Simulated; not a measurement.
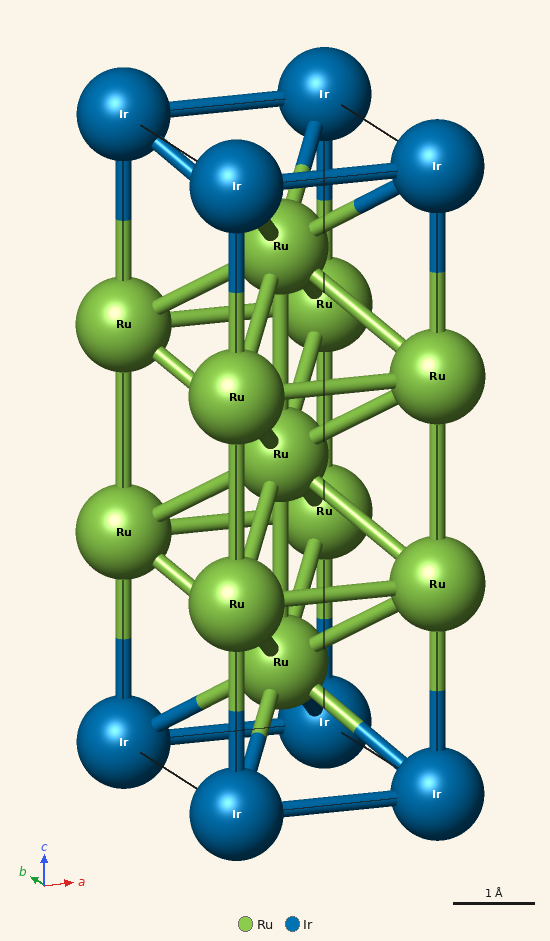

Shown here is a ball-and-stick view of the crystal, taken slightly off an axis. One conventional unit cell is framed, with atoms on its boundary repeated. Cell: a = 2.70 Å, b = 3.82 Å, c = 8.10 Å, α = 90.00°, β = 90.00°, γ = 90.00°.

The structure comes from a structure type filled with these elements by a generator (whether the compound takes this form wasn't checked). Earlier steps of the study, as a rule a relaxation of our own, may have changed the cell and positions, so they can lie some per cent off the listed ones. It was run through an electronic-structure code as a DFT input.

### In words:

The structure is one of IrRu5. Its lattice is primitive orthorhombic, its space group Pmmm (No. 47). It has 6 atoms to the cell (1 Ir, 5 Ru). About every Ir there are ten Ru and two Ir in a cuboctahedral arrangement (about 2.7 Å to Ru, 2.7 Å to Ir). Ru takes three kinds of site: 2t with eight Ru and four Ir in a cuboctahedral arrangement (about 2.7 Å to Ru, 2.7 Å to Ir); 2q with eleven Ru and one Ir in a cuboctahedral arrangement (about 2.7 Å to Ru, 2.7 Å to Ir); 1h with twelve Ru in a cuboctahedral arrangement at about 2.7 Å. The bonds build a three-dimensional framework.

Run with an electronic-structure code, DFT PBE, scalar-relativistic, plane waves, PAW and these settings: a basis cut at 420 eV, Brillouin-zone sampling on a 14×10×6 mesh, Gaussian smearing of 0.1 eV, no spin polarisation.

### Classify it as metallic or gapped, with the value.

A metal: bands cross the Fermi level.

### How charged are the atoms, by the Bader scheme?

Ir -0.32 e; Ru +0.01 to +0.12 e.

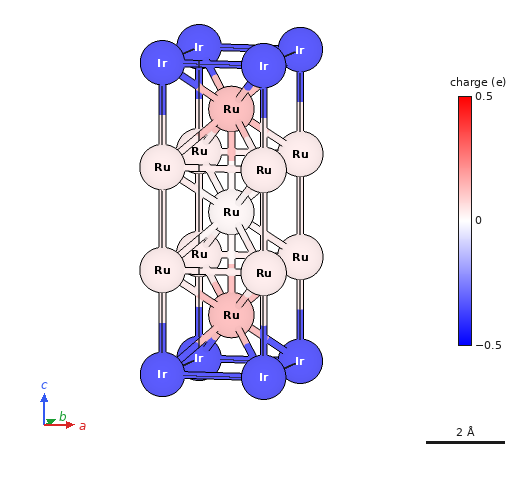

The atoms coloured by those charges. The run's cell of 6 atoms is drawn.

### Is this the optimised geometry for these settings?

Yes. All forces vanish to within 0.01 eV/Å. The pressure is 0.0 GPa, close to zero.

Time and hardware: the PBE single point behind this (6 atoms in its input) took 5.3 min (wall time) on one thread of Intel Xeon at 2.5 GHz (Skylake/Cascade Lake), with a peak memory of 1.2 GiB. The command was `dft run input.yaml --threads 1 --pin off --max-ram 2560MiB --backend cpu --events-out ev --progress --plain --runs-dir out`. The host was shared, so the time is rough. The program was a development build.
